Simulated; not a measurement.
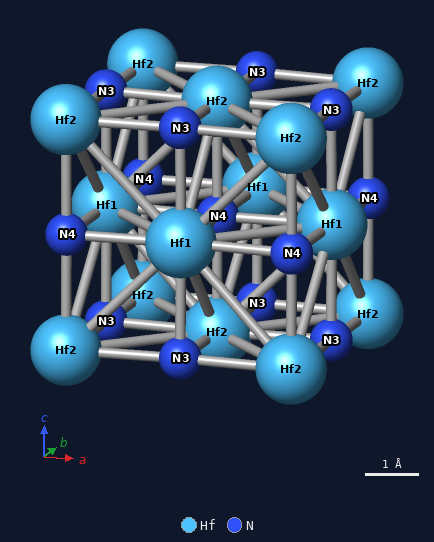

Figure 1. The structure (ball-and-stick view of the cell 2 times as large as that of the calculation, set on its symmetry axes, seen slightly off an axis; atoms are numbered from 1 in the order of the input). An atom can appear more than once, as a periodic image.

**HfN (charge +6): single-point calculation**

- system: HfN (4 atoms in the cell, total charge +6)
- method: DFT, PBEsol, plane waves, PAW, PAW set soft_1, no spin polarisation

The structure derives from an entry of the Crystallography Open Database. Some settings of this run were made unusual or wrong on purpose. Figures and captions count atoms from 1; the log counts them from 0 in places.

### The input
```yaml
crystal:
  lattice:
    - [0.0, -2.2508000098, -2.2508000098]
    - [0.0, 2.2508000098, -2.2508000098]
    - [4.5016000196, 0.0, 0.0]
  atoms:
    - { symbol: Hf, position: [0.5148546401, 0.4851453599, 0.5] }
    - { symbol: Hf, position: [-0.0148546401, 0.0148546401, 0.0] }
    - { symbol: "N", position: [0.5071240617, 0.4928759383, 0.0] }
    - { symbol: "N", position: [-0.0071240617, 0.0071240617, 0.5] }
basis:
  ecutwfc: 520.0
kpoints:
  mp_grid: { grid: [14, 14, 10] }
hamiltonian:
  xc: pbesol
  pseudopotentials: { kind: paw, paw: { folder: soft_1 } }
scf:
  occupations: { method: gaussian, width: 0.15 }
  max_iter: 80
output:
  forces: true
  eigenvalues: true
  stress: true
total_charge: 6
```

Command:
```bash
dft run input.yaml --threads 2 --pin off --max-ram 4096MiB --backend cpu --events-out ev --progress --plain --runs-dir out
```

### Output
```
Warning: [file] the record states the generating functional pbe (its physics header spells it `PBE`), which answers neither for hamiltonian.xc's functional nor for the pbesol family's — results may be inconsistent (PPs are generated against a specific XC)
Warning: [file] the record states the generating functional pbe (its physics header spells it `PBE`), which answers neither for hamiltonian.xc's functional nor for the pbesol family's — results may be inconsistent (PPs are generated against a specific XC)
Engine: dft, aarch64-unknown-linux-gnu
Pseudopotentials: kind: paw
Pseudopotential: Hf, paw, valence charge 26, recommended cutoff 420 eV (normal), [file]
Pseudopotential: N, paw, valence charge 5, recommended cutoff 420 eV (normal), [file]
Functional definition: PBEsol
  exchange = pbesol_x
  correlation = pbesol_c
Crystal: 4 atoms, lattice volume = 45.611 Å³
Basis set: ecut = 520 eV, 1245 PW (Γ), exchange–correlation on 48×48×72 points (8 copies of the dense FFT grid, shifted against one another)
Bands: 34, of which v1, the nominal top of the filled ones, is band 28 counted from 1 (27 counted from 0)
Symmetry: 8 space group operations
Space group: Cmcm (ITA 63), of the structure as read, at distance tolerance 3.6e-5 Å
k-points: 342 of 1960
Non-local potential: Hf, projectors of the file, l = 0: 3, l = 1: 2, l = 2: 2, l = 3: 3
Non-local potential: N, projectors of the file, l = 0: 2, l = 1: 2, l = 2: 1
PAW form: soft (Blöchl's): semilocal exchange-correlation on the pseudo side does not see the compensation charge
PAW frozen core: Hf, regenerated for the run's functional, and the local potential with it (the file was generated under x = pbe(κ = 0.804, μ = 0.2195149727645171), c = pbe(β = 0.06672455060314922))
PAW frozen core: N, regenerated for the run's functional, and the local potential with it (the file was generated under x = pbe(κ = 0.804, μ = 0.2195149727645171), c = pbe(β = 0.06672455060314922))
PAW one-centre angular grid: Hf, 590 points (default); XC on 64 Gauss nodes
PAW one-centre angular grid: N, 110 points (default); XC on 64 Gauss nodes
Initial density: superposition of atomic densities (chi_scale 0.1, normalization cell, long waves kept (reshape's long-wave potential 0.00 eV rms))
Initial wavefunctions: pseudopotential atomic-orbital guess
Functional: x = pbesol(κ = 0.804, μ = 0.12345679012345678), c = pbesol(β = 0.046)
SCF iter   1: F=—  HF=-32171.076760 eV  |F-HF|=—  |Δ(HF+E_count)|=         —  Δρ=7.61e-1  dr2=2.51e2  ethr=3.10e-3  ⟨swp⟩=3.7  Hψ=47076  notcnv=0
preconditioner: auto → Kerker (q_TF=auto, 2.823 Å⁻¹)  [metal: Δε(μ)=0.002 eV  Ē_g=5.174 eV  σ=0.150 eV  W_gap=0.01  n_scr=20 (ndim 8)  ℏωp=19.0 eV  f_vac=0.000  D(μ)=6.48/eV (n_scr^D=106)]
SCF iter   2: F=—  HF=-32099.358356 eV  |F-HF|=—  |Δ(HF+E_count)|=    7.17e1  Δρ=3.20e-1  dr2=4.17e1  ethr=3.10e-3  ⟨swp⟩=5.0  Hψ=38199  notcnv=0  defer=183
SCF iter   3: F=—  HF=-32078.379008 eV  |F-HF|=—  |Δ(HF+E_count)|=    2.10e1  Δρ=1.34e-1  dr2=9.24e0  ethr=3.10e-3  ⟨swp⟩=5.2  Hψ=42950  notcnv=0  defer=226
SCF iter   4: F=—  HF=-32074.191102 eV  |F-HF|=—  |Δ(HF+E_count)|=    4.19e0  Δρ=6.34e-2  dr2=1.68e0  ethr=3.10e-3  ⟨swp⟩=4.9  Hψ=28215  notcnv=0  defer=236
SCF iter   5: F=—  HF=-32075.083853 eV  |F-HF|=—  |Δ(HF+E_count)|=   8.93e-1  Δρ=2.73e-2  dr2=2.02e-1  ethr=3.01e-3  ⟨swp⟩=4.6  Hψ=26405  notcnv=0  defer=245
SCF iter   6: F=—  HF=-32075.061628 eV  |F-HF|=—  |Δ(HF+E_count)|=   2.22e-2  Δρ=6.89e-3  dr2=2.39e-2  ethr=3.61e-4  ⟨swp⟩=2.2  Hψ=23324  notcnv=0  defer=214
SCF iter   7: F=—  HF=-32075.062320 eV  |F-HF|=—  |Δ(HF+E_count)|=   6.92e-4  Δρ=1.67e-3  dr2=1.04e-3  ethr=4.27e-5  ⟨swp⟩=2.5  Hψ=23281  notcnv=0  defer=184
SCF iter   8: F=—  HF=-32075.062974 eV  |F-HF|=—  |Δ(HF+E_count)|=   6.54e-4  Δρ=2.93e-4  dr2=2.17e-5  ethr=1.85e-6  ⟨swp⟩=2.0  Hψ=20394  notcnv=0  defer=178
SCF iter   9: F=—  HF=-32075.063009 eV  |F-HF|=—  |Δ(HF+E_count)|=   3.46e-5  Δρ=5.30e-5  dr2=1.26e-6  ethr=3.88e-8  ⟨swp⟩=2.0  Hψ=20313  notcnv=0  defer=177
SCF iter  10: F=—  HF=-32075.063009 eV  |F-HF|=—  |Δ(HF+E_count)|=   6.73e-7  Δρ=1.61e-5  dr2=1.18e-7  ethr=2.26e-9  ⟨swp⟩=2.0  Hψ=19925  notcnv=0  defer=177
SCF iter  11: F=-32075.063009 eV  HF=-32075.063009 eV  |F-HF|=8.15e-10  |Δ(HF+E_count)|=   3.24e-8  Δρ=4.13e-6  dr2=9.36e-9  ethr=1.79e-10  ⟨swp⟩=10.4  Hψ=60923  notcnv=0
SCF 1 converged in 11 iterations: F = -32075.063009 eV  dr2 = 9.36e-9
  greatest PAW one-centre occupation: 0.999 electrons in one spin orbital (limit 2), on the Hf atom at site 1 (counted from 0), in its partial waves of l = 0
```

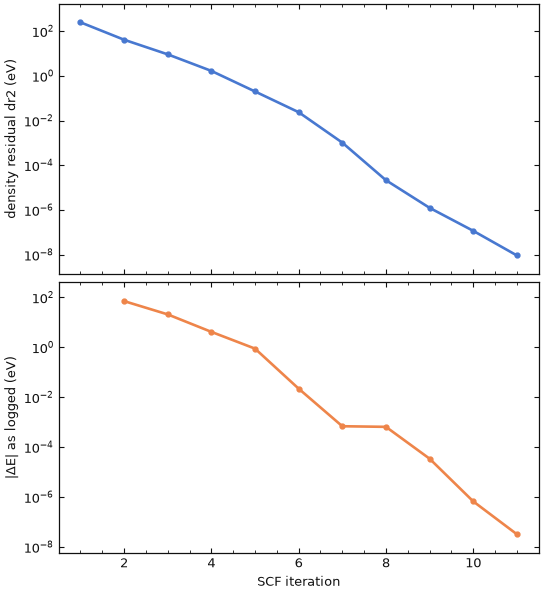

Figure 2. Convergence of the self-consistent field: density residual dr2 and size of the energy change against the SCF iteration. The residual falls at every step.

```
SCF converged after 11 iterations
Free energy (F): -32075.063009 eV
Harris-Foulkes:  -32075.063009 eV  (|F-HF|=8.15e-10)
Internal energy: -32074.992567 eV  (E = F + TS)
E sigma→0 (E₀):  -32075.027788 eV
Entropy (-TS):   -0.070442 eV (-17.611 meV/atom)
Fermi energy:    16.726466 eV
--- Per-component energies (eV) ---
  E_band       = 182.483616
  E_kinetic    = 932.312581
  E_local      = -11883.328855  (includes V_loc(G=0)·N_el)
  E_nonlocal   = 183.926062
  E_hartree    = 5806.563297
  E_xc         = -576.916605
  E_vxc        = -567.903492  (∫ρ·V_xc dr)
  E_paw        = -15361.385800  (= ΣΔE_a)
  E_vpaw       = -95.646028  (= ΣTr[D̂ρ^β])
  E_aug_tail   = 0.000085  (compensation charges beyond the density's cutoff)
  E_ewald      = -11178.721644
  E_core_change = 2.558310  (= ΣΔE_core)
  E_smearing   = -0.070442  (= −TS)
  E_closure    = 0.000000  (closes the sum)
  E_deformation_potential = 178.983921  (in the stress; not in F)
  Σ components = -32075.063009   (vs F -32075.063009, Δ=0.00e0)
--- Forces (eV/Å), atoms counted from 1 ---
  atom   1  Hf     0.00000000     2.31962803     0.00000000
  atom   2  Hf     0.00000000    -2.31962803     0.00000000
  atom   3  N      0.00000000     1.47552268     0.00000000
  atom   4  N      0.00000000    -1.47552268     0.00000000
  max |Σ_I F_I| component: 0.00e0 eV/Å
--- Stress (GPa, compression-positive) ---
      185.711324       0.000000       0.000000
        0.000000     188.287874       0.000000
        0.000000       0.000000     184.338628
  P = ⅓ Tr σ = 186.1126 GPa (1861.126 kbar)
--- Band table (eV; the first three rows and the last of 342) ---
  k-point 0: bands = ["-39.7355", "-39.6511", "-8.7062", "-8.2585", "-8.2139", "-7.9475", "-7.9185", "-7.9157", "4.4146", "5.1277", "10.2957", "10.2976", "10.2995", "10.3481", "10.3512", "10.3520", "10.3751", "10.3981", "10.3990", "10.4058", "10.4162", "10.4383", "10.4384", "10.4400", "16.7262", "17.7604", "17.8262", "18.1265", "18.2590", "18.3074", "20.5274", "23.4033", "23.4752", "23.5801"]
  k-point 1: bands = ["-39.7334", "-39.6532", "-8.6929", "-8.2530", "-8.2067", "-7.9544", "-7.9394", "-7.9258", "4.4805", "5.1599", "10.2991", "10.2996", "10.3015", "10.3485", "10.3513", "10.3533", "10.3766", "10.3978", "10.4023", "10.4055", "10.4144", "10.4369", "10.4373", "10.4387", "16.5659", "17.7476", "17.8139", "17.9756", "18.0834", "18.2105", "20.5763", "23.4653", "23.5744", "23.6467"]
  k-point 2: bands = ["-39.7274", "-39.6592", "-8.6530", "-8.2391", "-8.1859", "-8.0037", "-7.9741", "-7.9469", "4.6614", "5.2424", "10.3053", "10.3072", "10.3103", "10.3488", "10.3510", "10.3573", "10.3808", "10.3976", "10.4051", "10.4091", "10.4104", "10.4329", "10.4340", "10.4349", "16.1658", "17.2140", "17.7154", "17.7856", "17.9754", "18.0905", "20.7261", "23.1529", "24.0544", "24.1267"]
  k-point 341: bands = ["-39.6522", "-39.6522", "-8.5432", "-8.5432", "-8.4567", "-8.4567", "-8.2279", "-8.2279", "5.6705", "5.6705", "10.3569", "10.3569", "10.3728", "10.3728", "10.3743", "10.3743", "10.3944", "10.3944", "10.3960", "10.3960", "10.4172", "10.4172", "10.4480", "10.4480", "15.7869", "15.7869", "16.8062", "16.8062", "16.8340", "16.8340", "24.3850", "24.3850", "24.3868", "24.3868"]
```

### Outcome

- outcome: converged
- space group (tolerance 0.01 Å): Cmcm (63)
- electrons treated: 56
- free energy: −32075.0630 eV
- Fermi energy: 16.726 eV
- gap on the k-point mesh: none (metallic)
- pressure: 186.11 GPa
- largest force (length of the vector): 2.320 eV/Å
- hardware: 2 threads of Arm Neoverse N1, 98 GiB of memory available, shared host
- wall time: 54 s (CPU time 1.8 min)
- peak memory: 0.71 GiB

### What went wrong

The input was spoiled on purpose: a charge that the system can't hold (`total_charge`). The cell cannot bind or give up so many electrons; the background charge dominates. The run converged all the same; its numbers are those of the faulty input and shouldn't be used. The program warns: the PAW datasets were made with another functional. The cell is charged and computed with a neutralising background, so its energy and pressure depend on the cell and aren't those of a real crystal.
